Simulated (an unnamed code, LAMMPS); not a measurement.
# Settings and their price: amorphous Hg33S25Se8 (66 atoms)

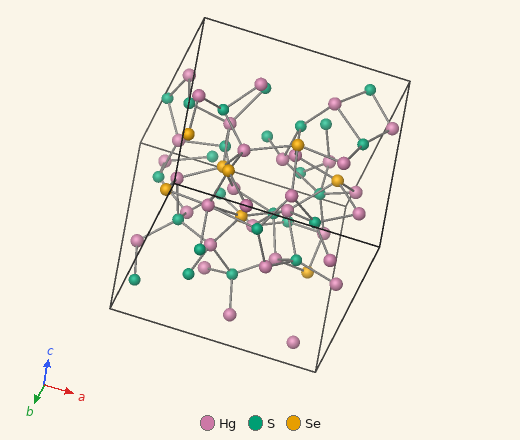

The cell (mercury pink, sulfur teal, selenium orange). Bonds to atoms that aren't drawn are left out.

Density of this cell: 7.67 g/cm³. The cell holds 66 atoms: 33 Hg, 25 S and 8 Se. Cell: a = 12.034 Å, b = 12.034 Å, c = 12.034 Å, α = 90.0°, β = 90.0°, γ = 90.0°. 66 atoms (33 Hg, 25 S, 8 Se) placed at random at 7.67 g/cm³, melted at 2500 K for 10 ps at fixed volume with the Stillinger-Weber II-VI potential (Zhou et al., Phys. Rev. B 88, 085309 (2013)). Quenched from 2500 K to 500 K at 300 K/ps and fixed volume, held 5 ps, then minimised at fixed cell.

Geometry: as built.

Reference run: Kohn-Sham DFT, PBE, PAW (set soft_2), plane waves (unnamed code), cutoff 420 eV, Γ point, gaussian smearing of 0.05 eV.

| Item | Value |
| --- | --- |
| r.m.s. force component | 0.3906 eV/Å |
| pressure | 1.245 GPa |
| spacing of highest filled and lowest empty level | 0.0507 eV |
| SCF cycles | 13 |
| time | 44 s on 4 threads of Arm Neoverse V2, shared host |

Variants, in no order:
A. cutoff 500 eV
B. functional revPBE
C. functional PBEsol
D. own harder PAW set (690 eV)
E. support functions low

Q: Order the variants from the smallest to the largest r.m.s. change of the forces.

A, E, D, B, C.

```
                       variant  Δ force, r.m.s. (meV/Å)  share of r.m.s. force (%)
              A. cutoff 500 eV                    0.192                     0.0493
      E. support functions low                    0.808                      0.207
D. own harder PAW set (690 eV)                     1.52                      0.390
          B. functional revPBE                     17.9                       4.57
          C. functional PBEsol                     60.0                       15.4
```

[Logs are printed without paths, hosts, clocks, repeated set-up lines and the standing remarks that a program may print on its own settings, such as how far it seeks lower states.]

[Hosts, paths, dates, database ids (printed as entryN), source tags and the programs' standing remarks are cut or masked in the printed files.]
